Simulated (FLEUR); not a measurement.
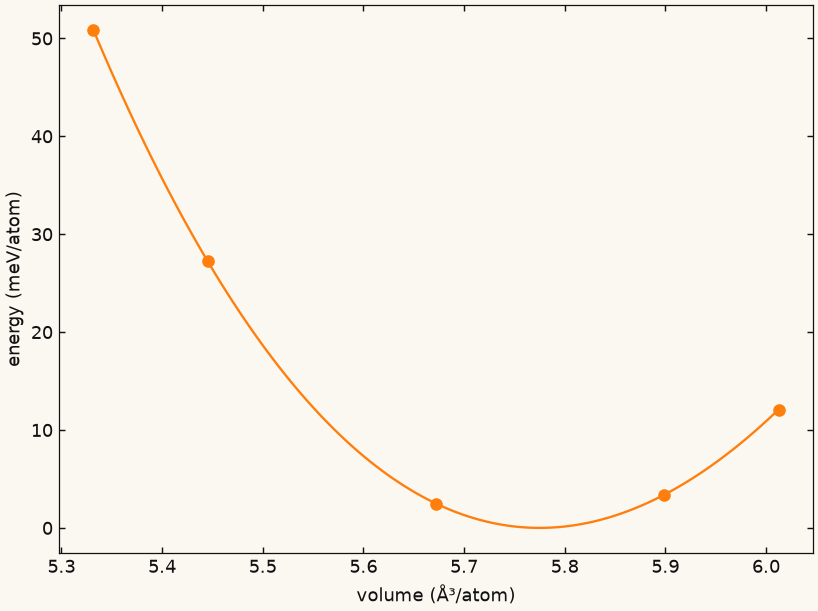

The plot gives the computed energy against volume for C, space group P6_3/mmc (No. 194).

Cell as given: a = 2.522 Å, b = 2.522 Å, c = 4.119 Å, α = 90.00°, β = 90.00°, γ = 120.00°; 4 atoms.

Method: all-electron LAPW DFT, no spin polarisation; energies at scaled volumes of the given cell, shape and fractions fixed, counted from the fit's minimum, third-order Birch-Murnaghan fit (FLEUR MaX-R8.1 (later development tree)). Level: revPBE.

- k mesh: 12×12×7
- occupations: Fermi–Dirac
- smearing width: 0.05 eV
- potentials: all electron
- program settings: basis FLAPW, kmax 5.5 1/bohr

This calculation gives: equilibrium volume 5.78 Å³/atom and bulk modulus 423 GPa.

Now the level changes from revPBE to LDA. The second calculation uses k mesh 12×12×7. How do these quantities change?

The equilibrium volume falls from 5.78 to 5.53 Å³/atom (−4.3 %) and the bulk modulus rises from 423 to 469 GPa (+11 %). As usual, the local density approximation binds more tightly than this gradient-corrected functional.

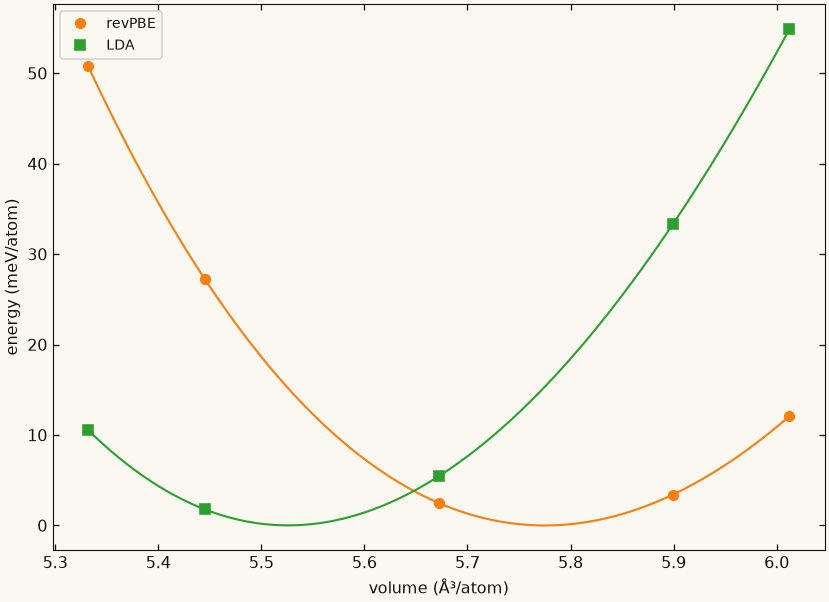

The two results together.

For both, limits of the calculation: shape and atomic fractions are frozen while scaling, which makes layered, chain and framework solids too stiff.

V0 and the bulk modulus come from third-order Birch–Murnaghan fits.
